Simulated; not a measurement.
Run report: Na, single-point calculation

The run: single-point calculation of Na (Pmmn, 2 atoms in the cell). Method and program: DFT LDA, scalar-relativistic, plane waves, PAW, no spin polarisation.

The structure derives from a Materials Project entry. Figures and captions count atoms from 1; the log counts them from 0 in places.

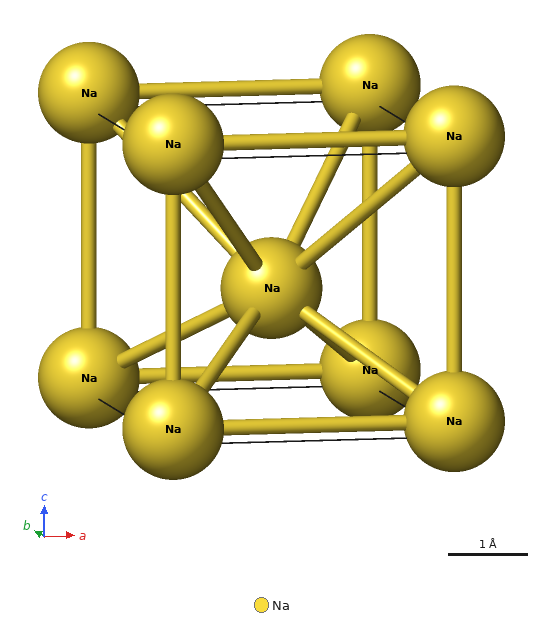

Figure 1. The input geometry (ball-and-stick view of the cell of the calculation, set on other vectors, seen slightly off an axis). Near neighbours in the crystal (not all of them lie inside the picture): Na has 12 Na at 3.48 to 3.89 Å.

Input file
```yaml
crystal:
  lattice:
    - [0.0, -3.6809709867, 0.0]
    - [-3.6809709867, 0.0, 0.0]
    - [0.0, 0.0, -5.1690692289]
  atoms:
    - { symbol: Na, position: [0.5, 0.5546055893, 0.5] }
    - { symbol: Na, position: [0.0, -0.0546055893, 0.0] }
basis:
  ecutwfc: 520.0
kpoints:
  mp_grid: { grid: [12, 12, 10] }
hamiltonian:
  xc: lda
  pseudopotentials: { kind: paw }
scf:
  occupations: { method: gaussian, width: 0.15 }
output:
  forces: true
  stress: true
  eigenvalues: true
  write_density: true
  write_potential: true
  elf: true
  volumetric_format: npy
```

Run on 1 thread of Arm Neoverse N1, 60 GiB of memory available, shared host.

Launched with:
```bash
dft run input.yaml --threads 1 --pin off --max-ram 2048MiB --backend cpu --events-out ev --progress --plain --runs-dir out
```

Output
```
Engine: dft, aarch64-unknown-linux-gnu
Pseudopotentials: kind: paw
Pseudopotential: Na, paw, valence charge 9, recommended cutoff 420 eV (normal), Na.paw
Functional definition: SPW92
  exchange = slater_x
  correlation = pw_c
Crystal: 2 atoms, lattice volume = 70.039 Å³
Basis set: ecut = 520 eV, 1891 PW (Γ)
Bands: 13, of which v1, the nominal top of the filled ones, is band 9 counted from 1 (8 counted from 0)
Symmetry: 8 space group operations
Space group: Pmmn (ITA 59), of the structure as read, at distance tolerance 4.1e-5 Å
k-points: 294 of 1440
Non-local potential: Na, projectors of the file, l = 0: 3, l = 1: 2, l = 2: 1
PAW form: soft (Blöchl's): semilocal exchange-correlation on the pseudo side does not see the compensation charge
PAW frozen core: Na, regenerated for the run's functional, and the local potential with it (the file was generated under x = pbe(κ = 0.804, μ = 0.2195149727645171), c = pbe(β = 0.06672455060314922))
PAW one-centre angular grid: Na, 110 points (default); XC on 64 Gauss nodes
Initial density: superposition of atomic densities (neutral atoms: chi_scale 0, normalization atom), corrected by the library's trained network
Initial wavefunctions: pseudopotential atomic-orbital guess
Functional: x = slater, c = lda
SCF iter   1: F=—  HF=-2933.196497 eV  |F-HF|=—  |Δ(HF+E_count)|=         —  Δρ=5.46e-3  dr2=8.75e-3  ethr=1.77e-3  ⟨swp⟩=4.4  Hψ=19464  notcnv=0
preconditioner: auto → Kerker (q_TF=auto, 2.175 Å⁻¹)  [metal: Δε(μ)=0.018 eV  Ē_g=4.924 eV  σ=0.150 eV  W_gap=0.07  n_scr=14 (ndim 8)  ℏωp=6.3 eV  f_vac=0.000  D(μ)=0.96/eV (n_scr^D=2)]
SCF iter   2: F=—  HF=-2933.189096 eV  |F-HF|=—  |Δ(HF+E_count)|=   7.40e-3  Δρ=1.60e-3  dr2=1.03e-3  ethr=4.86e-5  ⟨swp⟩=2.0  Hψ=8497  notcnv=0
SCF iter   3: F=—  HF=-2933.188816 eV  |F-HF|=—  |Δ(HF+E_count)|=   2.80e-4  Δρ=3.27e-4  dr2=1.34e-4  ethr=5.75e-6  ⟨swp⟩=2.2  Hψ=6324  notcnv=0
SCF iter   4: F=—  HF=-2933.188849 eV  |F-HF|=—  |Δ(HF+E_count)|=   3.33e-5  Δρ=1.15e-4  dr2=1.24e-5  ethr=7.43e-7  ⟨swp⟩=1.8  Hψ=4256  notcnv=0
SCF iter   5: F=—  HF=-2933.188849 eV  |F-HF|=—  |Δ(HF+E_count)|=   2.99e-7  Δρ=1.05e-4  dr2=3.51e-6  ethr=6.87e-8  ⟨swp⟩=2.0  Hψ=6205  notcnv=0
SCF iter   6: F=—  HF=-2933.188846 eV  |F-HF|=—  |Δ(HF+E_count)|=   2.99e-6  Δρ=1.61e-5  dr2=1.10e-7  ethr=1.95e-8  ⟨swp⟩=2.0  Hψ=6138  notcnv=0
SCF iter   7: F=-2933.188846 eV  HF=-2933.188846 eV  |F-HF|=1.70e-9  |Δ(HF+E_count)|=   6.66e-8  Δρ=2.32e-6  dr2=3.04e-9  ethr=5.56e-10  ⟨swp⟩=7.4  Hψ=21070  notcnv=0
SCF 1 converged in 7 iterations: F = -2933.188846 eV  dr2 = 3.04e-9
  greatest PAW one-centre occupation: 0.999 electrons in one spin orbital (limit 2), on the Na atom at site 1 (counted from 0), in its partial waves of l = 0
```

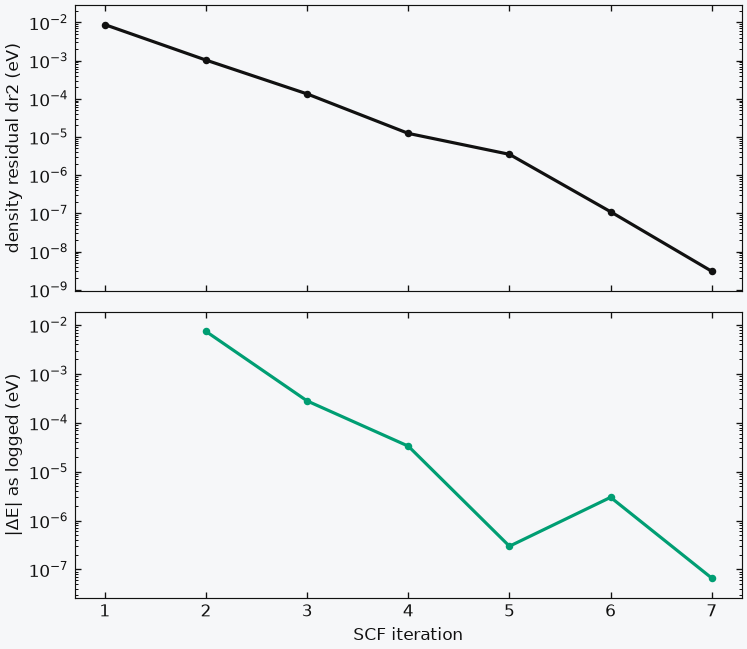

Figure 2. Convergence of the self-consistent field: density residual dr2 and size of the energy change against the SCF iteration. The residual falls at every step.

```
SCF converged after 7 iterations
Free energy (F): -2933.188846 eV
Harris-Foulkes:  -2933.188846 eV  (|F-HF|=1.70e-9)
Internal energy: -2933.178061 eV  (E = F + TS)
E sigma→0 (E₀):  -2933.183454 eV
Entropy (-TS):   -0.010786 eV (-5.393 meV/atom)
Fermi energy:    1.809093 eV
--- Per-component energies (eV) ---
  E_band       = -479.314138
  E_kinetic    = 240.308110
  E_local      = -2857.062931  (includes V_loc(G=0)·N_el)
  E_nonlocal   = 233.273047
  E_hartree    = 1041.163589
  E_xc         = -74.768028
  E_vxc        = -97.285214  (∫ρ·V_xc dr)
  E_paw        = -489.355309  (= ΣΔE_a)
  E_vpaw       = -80.871898  (= ΣTr[D̂ρ^β])
  E_aug_tail   = -0.000005  (compensation charges beyond the density's cutoff)
  E_ewald      = -1027.018315
  E_core_change = 0.281780  (= ΣΔE_core)
  E_smearing   = -0.010786  (= −TS)
  E_closure    = 0.000000  (closes the sum)
  Σ components = -2933.188846   (vs F -2933.188846, Δ=0.00e0)
--- Forces (eV/Å), atoms counted from 1 ---
  atom   1  Na     0.14341238     0.00000000     0.00000000
  atom   2  Na    -0.14341238     0.00000000     0.00000000
  max |Σ_I F_I| component: 2.78e-17 eV/Å
--- Stress (GPa, compression-positive) ---
       -0.537107       0.000000       0.000000
        0.000000      -0.229131       0.000000
        0.000000       0.000000      -0.136958
  P = ⅓ Tr σ = -0.3011 GPa (-3.011 kbar)
--- Band table (eV; the first three rows and the last of 294) ---
  k-point 0: bands = ["-50.6378", "-50.6335", "-23.1729", "-23.1436", "-23.1387", "-23.1254", "-23.1241", "-23.1241", "-1.5889", "3.6873", "4.2535", "8.2577", "9.1007"]
  k-point 1: bands = ["-50.6377", "-50.6336", "-23.1718", "-23.1432", "-23.1388", "-23.1256", "-23.1249", "-23.1246", "-1.5307", "2.9158", "5.1140", "8.3121", "9.1457"]
  k-point 2: bands = ["-50.6374", "-50.6339", "-23.1689", "-23.1418", "-23.1394", "-23.1269", "-23.1262", "-23.1260", "-1.3563", "2.0101", "6.2859", "8.4747", "9.2790"]
  k-point 293: bands = ["-50.6340", "-50.6340", "-23.1625", "-23.1625", "-23.1520", "-23.1520", "-23.1359", "-23.1359", "4.7991", "4.7991", "4.9078", "4.9078", "5.0758"]
```

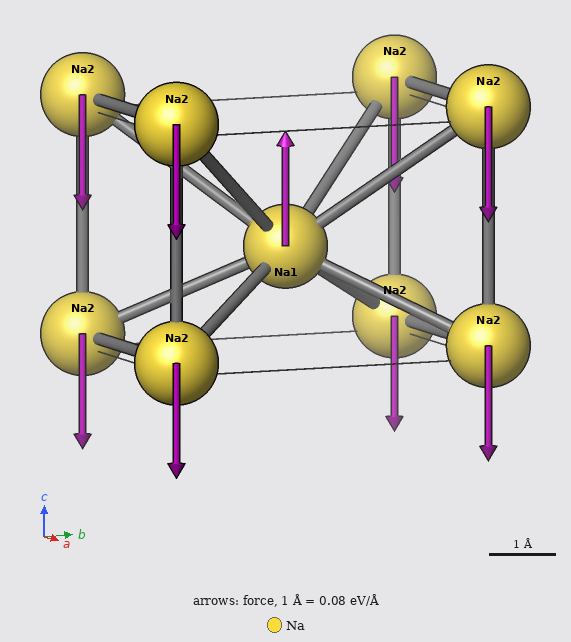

Figure 3. Forces on the atoms as pink arrows (ball-and-stick view of the cell of the calculation, set on other vectors, seen slightly off an axis; atoms are numbered from 1 in the order of the input). The largest act on Na1, Na2 (0.14 eV/Å). The geometry is not a stationary point of this energy.

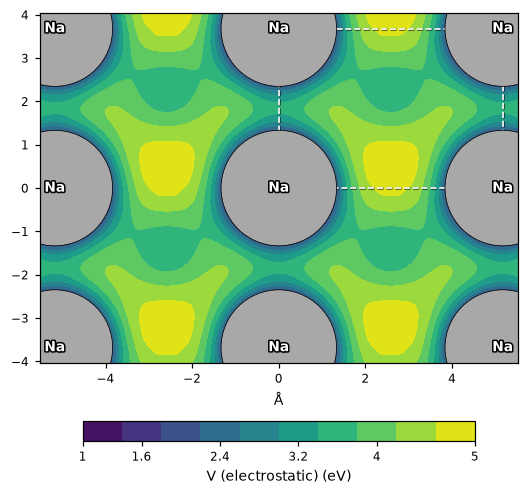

Figure 4. Electrostatic potential energy of an electron on the (100) plane of the conventional cell. Grey discs, where drawn, cover atomic cores. Outside the cores the potential energy rises away from the atoms and is highest about 2.5 Å from the nearest atoms; outside the discs it spans about 3 eV, and its zero is arbitrary. In a PAW calculation such maps are meaningful between the atoms, not at the nuclei.

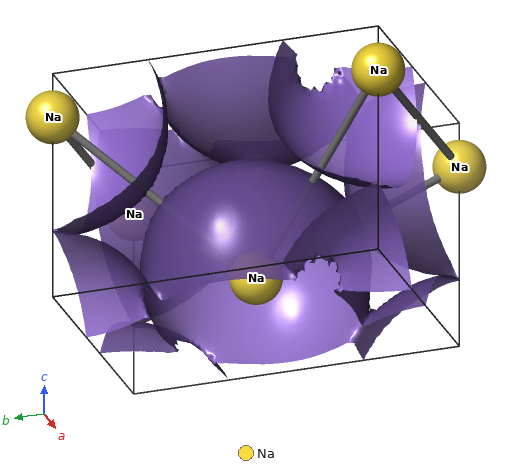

Figure 5. Isosurface of the electron localisation function at 0.4 (purple), seen at an oblique angle. Only the valence region is drawn (cores and ρ < 0.01 e/Å³ removed). Sticks mark near contacts. The outline is the cell set on symmetry axes. Along the contacts the grid gives the following. Na–Na (3.48 Å): the ELF is about 0.35 at the midpoint, as expected for nearly free electrons, as in a simple metal. Na–Na (3.68 Å): the ELF is about 0.40 at the midpoint, which marks metallic bonding.

Results in brief

```tsv
quantity	value
outcome	converged
space group (tolerance 0.01 Å)	Pmmn (59)
electrons treated	18
free energy	−2933.1888 eV
Fermi energy	1.809 eV
gap on the k-point mesh	none (metallic)
pressure	−0.30 GPa
largest force (length of the vector)	0.143 eV/Å
wall time	40 s
peak memory	0.52 GiB
```
